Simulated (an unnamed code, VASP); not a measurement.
# CeP2Pd2 in two plane-wave programs

Aim: how closely do two programs agree when they are given the same cell, functional and k mesh?

Method: plane waves, with VASP 6.6.1 beside it; single point at PBEsol, single point at LDA and single point at PBEsol, DFT+U, in the unnamed code.

In doubt: a part-filled 4f shell, where there is one, can sit in one of many states, so energies may not be the lowest and differences between runs may mislead; derivatives with an open 4f shell can jump between states, which bears on forces and vibrations.

**1. The starting structure**

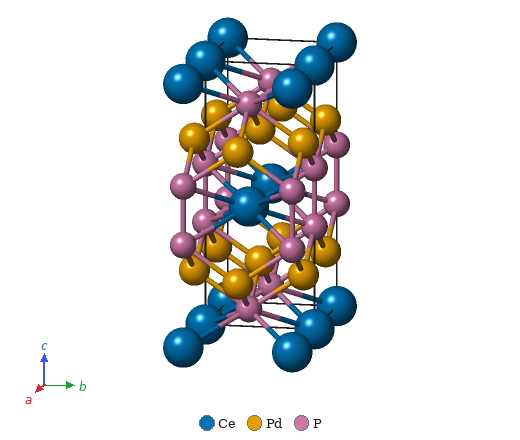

Start, viewed slightly off an axis; cerium blue, palladium orange, phosphorus pink. 2×1×1 cells are drawn. This picture shows the conventional cell, with its axes. Some periodic images of atoms are drawn too.

**2. VASP: single point, PBEsol**

With cell and atoms fixed, the geometry can't cause a difference; cores, projectors, grids and the points listed under the comparison can.

Lines of VASP's logs that name or quote its potential files are left out.

INCAR reads:

```
SYSTEM = CeP2Pd2
PREC = Accurate
ENCUT = 400
EDIFF = 1E-06
NELM = 150
ISMEAR = 1
SIGMA = 0.1
LREAL = .FALSE.
ALGO = Normal
GGA = PS
NBANDS = 29
ISPIN = 2
MAGMOM = 1 0 0 0 0
LMAXMIX = 6
AMIX = 0.2
BMIX = 1E-04
AMIX_MAG = 0.8
BMIX_MAG = 1E-04
LORBIT = 11
LWAVE = .FALSE.
LCHARG = .FALSE.
KPAR = 4
```

POSCAR reads:

```
CeP2Pd2
1.0
   -2.0679780700      2.0679780700      5.0159599700
    2.0679780700     -2.0679780700      5.0159599700
    2.0679780700      2.0679780700     -5.0159599700
Ce Pd P
1 2 2
Direct
    0.0000000000      0.0000000000      0.0000000000
    0.2500000000      0.7500000000      0.5000000000
    0.7500000000      0.2500000000      0.5000000000
    0.6114429700      0.6114429700      0.0000000000
    0.3885570300      0.3885570300      0.0000000000
```

KPOINTS reads:

```
Automatic mesh
0
Gamma
10 10 10
0 0 0
```

PAW data sets: Ce, Pd and P (PBE family, release 64).

Launch:

```bash
> mpirun -np 4 vasp_std
```

Numbers of over 12 decimals in the logs are rounded to 6 here.

Output:

```text
[banner, memory and clock lines left out]
running    4 mpi-ranks, on    1 nodes
 distrk:  each k-point on    1 cores,    4 groups
 distr:  one band on    1 cores,    1 groups

 POSCAR found type information on POSCAR CePdP
 POSCAR found :  3 types and       5 ions
|                                                                             |
|               ----> ADVICE to this user running VASP <----                  |
|                                                                             |
|     You enforced a specific xc type in the INCAR file but a different       |
|     [... a line on the potential file left out ...]
|     I HOPE YOU KNOW WHAT YOU ARE DOING!                                     |
|                                                                             |

 LDA part: xc-table for (Slater+PW92), standard interpolation
 POSCAR, INCAR and KPOINTS ok, starting setup
 FFT: planning ... GRIDC
 FFT: planning ... GRID_SOFT
 FFT: planning ... GRID
 WAVECAR not read
 entering main loop
       N       E                     dE             d eps       ncg     rms          rms(c)
DAV:   1     0.280145042574E+03    0.28015E+03   -0.15403E+04 11840   0.133E+03
DAV:   2     0.403215988413E+01   -0.27611E+03   -0.25601E+03 13626   0.290E+02
DAV:   3    -0.345261365087E+02   -0.38558E+02   -0.35454E+02 16270   0.103E+02
DAV:   4    -0.362958081432E+02   -0.17697E+01   -0.17181E+01 17249   0.218E+01
DAV:   5    -0.363976043484E+02   -0.10180E+00   -0.10155E+00 19474   0.456E+00    0.174E+01
DAV:   6    -0.358062976661E+02    0.59131E+00   -0.11552E+01 17376   0.212E+01    0.144E+01
DAV:   7    -0.353003555509E+02    0.50594E+00   -0.47834E+00 16659   0.122E+01    0.975E+00
DAV:   8    -0.351989482949E+02    0.10141E+00   -0.81528E-01 17506   0.849E+00    0.837E+00
DAV:   9    -0.351653613801E+02    0.33587E-01   -0.10715E+00 16573   0.652E+00    0.426E+00
DAV:  10    -0.350580146752E+02    0.10735E+00   -0.21313E-01 18272   0.435E+00    0.767E-01
DAV:  11    -0.350557072390E+02    0.23074E-02   -0.17432E-02 16728   0.667E-01    0.481E-01
DAV:  12    -0.350556834938E+02    0.23745E-04   -0.81178E-03 15894   0.468E-01    0.408E-01
DAV:  13    -0.350550187269E+02    0.66477E-03   -0.38193E-03 18023   0.527E-01    0.201E-01
DAV:  14    -0.350549863391E+02    0.32388E-04   -0.20135E-04 14944   0.849E-02    0.138E-01
DAV:  15    -0.350548959639E+02    0.90375E-04   -0.13437E-04 18373   0.900E-02    0.515E-02
DAV:  16    -0.350548865620E+02    0.94019E-05   -0.22097E-05 18205   0.301E-02    0.256E-02
DAV:  17    -0.350548832723E+02    0.32897E-05   -0.45432E-06 12826   0.139E-02    0.137E-02
DAV:  18    -0.350548827995E+02    0.47281E-06   -0.11594E-06  9975   0.834E-03
   1 F= -.35054883E+02 E0= -.35057308E+02  d E =0.727476E-02  mag=     0.3285
```

OUTCAR, selected parts (step 2):

```text
ion  position               nearest neighbor table
   1  0.000  0.000  0.000-   3 3.25   2 3.25   2 3.25   3 3.25   2 3.25   3 3.25   3 3.25   2 3.25

  LATTYP: Found a body centered tetragonal cell.
 ALAT       =     4.1359561400
 C/A-ratio  =     2.4255382795

 Subroutine GETGRP returns: Found 16 space group operations
 (whereof 16 operations were pure point group operations)

The static configuration has the point symmetry D_4h.

 Found    102 irreducible k-points:

   k-points           NKPTS =    102   k-points in BZ     NKDIM =    102   number of bands    NBANDS=     29

   dimension x,y,z NGX =    40 NGY =   40 NGZ =   40
   dimension x,y,z NGXF=    80 NGYF=   80 NGZF=   80

   ENCUT  =  400.0 eV  29.40 Ry    5.42 a.u.   9.47  9.47  9.47*2*pi/ulx,y,z

   NELECT =      42.0000    total number of electrons

 k-points in reciprocal lattice and weights: Automatic mesh
   0.00000000  0.00000000  0.00000000       0.001
   0.10000000 -0.00000000  0.00000000       0.008
   0.20000000 -0.00000000  0.00000000       0.008
   0.30000000  0.00000000  0.00000000       0.008
   0.40000000  0.00000000 -0.00000000       0.008
   0.50000000  0.00000000  0.00000000       0.004
   0.10000000  0.10000000  0.00000000       0.008
   0.20000000  0.10000000  0.00000000       0.016
   0.30000000  0.10000000  0.00000000       0.016
[...]
-0.40000000 -0.40000000  0.40000000       0.002
   0.50000000  0.50000000  0.50000000       0.001

 average (electrostatic) potential at core
       1 -74.0890       2 -71.0437       3 -71.0437       4 -79.4654       5 -79.4654

 E-fermi :   9.9941

 spin component 1
 k-point     1 :       0.0000    0.0000    0.0000
  band No.  band energies     occupation
    ...
     18       7.8612      1.00000
     19       8.6786      1.00000
     20       8.7082      1.00000
     21       8.9891      1.00000
     22       8.9891      1.00000
     23      10.1397     -0.02954
     24      10.1615     -0.01970
     25      10.2176     -0.00347
     26      10.2684     -0.00036
     27      10.2684     -0.00036
    ...

 k-point     2 :       0.1000   -0.0000    0.0000
  band No.  band energies     occupation
    ...
     18       7.7985      1.00000
     19       8.4867      1.00000
     20       8.8003      1.00000
     21       8.9996      1.00000
     22       9.3172      1.00000
     23      10.1467     -0.02647
     24      10.1767     -0.01345
     25      10.2247     -0.00263
     26      10.2624     -0.00049
     27      10.2715     -0.00031
    ...

 k-point     3 :       0.2000   -0.0000    0.0000
  band No.  band energies     occupation
    ...
     18       7.5736      1.00000
     19       8.4186      1.00000
     20       8.6417      1.00000
     21       9.3458      1.00000
     22       9.7220      1.00041
     23      10.1556     -0.02237
     24      10.2215     -0.00298
     25      10.2228     -0.00284
     26      10.2797     -0.00020
     27      10.2975     -0.00008
    ...

 k-point     4 :       0.3000    0.0000    0.0000
  band No.  band energies     occupation
    ...
     18       7.3761      1.00000
     19       8.4201      1.00000
     20       8.6360      1.00000
     21       9.7140      1.00027
     22       9.9588      0.77877
     23      10.1598     -0.02042
     24      10.2184     -0.00337
     25      10.2449     -0.00111
     26      10.3256     -0.00001
     27      10.3331     -0.00001
    ...

 k-point     5 :       0.4000    0.0000   -0.0000
  band No.  band energies     occupation
    ...
     17       6.7288      1.00000
     18       7.3827      1.00000
     19       8.2617      1.00000
     20       9.1212      1.00000
     21       9.8822      1.03346
     22      10.0457      0.12083
     23      10.1677     -0.01699
     24      10.2466     -0.00104
     25      10.2474     -0.00100
     26      10.2944     -0.00009
    ...

 k-point     6 :       0.5000    0.0000    0.0000
  band No.  band energies     occupation
    ...
     17       6.6108      1.00000
     18       7.3800      1.00000
     19       8.2060      1.00000
     20       9.4583      1.00000
     21       9.9205      0.97158
     22      10.0731      0.01252
     23      10.1768     -0.01339
     24      10.2448     -0.00112
     25      10.2826     -0.00017
     26      10.3023     -0.00006
    ...

  Total       -3.7724107     -3.7724107     -2.9965477      0.0000000     -0.0000000      0.0000000
  in kB      -70.4406963    -70.4406963    -55.9533206      0.0000000     -0.0000000      0.0000000
  external PRESSURE =     -65.6115711 kB  Pullay stress =       0.0000000 kB

  energy-cutoff  :      400.00
  volume of cell :       85.80
      direct lattice vectors                 reciprocal lattice vectors
    -2.067978070  2.067978070  5.015959970     0.000000000  0.241782061  0.099681816
     2.067978070 -2.067978070  5.015959970     0.241782061  0.000000000  0.099681816
     2.067978070  2.067978070 -5.015959970     0.241782061  0.241782061  0.000000000

 POSITION                                       TOTAL-FORCE (eV/Angst)
 -----------------------------------------------------------------------------------
      0.00000      0.00000      0.00000        -0.000000     -0.000000     -0.000000
      2.06798      0.00000      2.50798        -0.000000     -0.000000      0.000000
      0.00000      2.06798      2.50798        -0.000000     -0.000000      0.000000
      0.00000      0.00000      6.13395         0.000000      0.000000      0.199738
      0.00000      0.00000      3.89797        -0.000000     -0.000000     -0.199738
 -----------------------------------------------------------------------------------
    total drift:                                0.000000     -0.000000     -0.000000

  FREE ENERGIE OF THE ION-ELECTRON SYSTEM (eV)
  ---------------------------------------------------
  free  energy   TOTEN  =       -35.0548827995 eV

  energy  without entropy=      -35.0621575548  energy(sigma->0) =      -35.05730772

 total charge
# of ion       s       p       d       f       tot
--------------------------------------------------
    1        1.991   5.701   0.816   1.050   9.559
    2        0.447   0.576   8.615   0.000   9.637
    3        0.447   0.576   8.615   0.000   9.637
    4        1.003   1.400   0.000   0.000   2.403
    5        1.003   1.400   0.000   0.000   2.403
--------------------------------------------------
tot          4.891   9.652  18.046   1.050  33.639

 magnetization (x)
# of ion       s       p       d       f       tot
--------------------------------------------------
    1       -0.001  -0.001   0.008   0.312   0.318
    2        0.000   0.000  -0.006   0.000  -0.006
    3        0.000   0.000  -0.006   0.000  -0.006
    4       -0.001  -0.003   0.000   0.000  -0.004
    5       -0.001  -0.003   0.000   0.000  -0.004
--------------------------------------------------
tot         -0.002  -0.006  -0.004   0.312   0.300

[... 6 further parts left out ...]
```

The run ends at a pressure of -6.56 GPa, with forces up to 0.20 eV/Å.

(Part 1 of 3 ends here.)

[Lines on the potential files, build, host, timing and source positions are cut from VASP's logs without a mark.]

[Logs are printed without paths, hosts, clocks, repeated set-up lines and the standing remarks that a program may print on its own settings, such as how far it seeks lower states.]

[Hosts, paths, dates, database ids (printed as entryN), source tags and the programs' standing remarks are cut or masked in the printed files.]
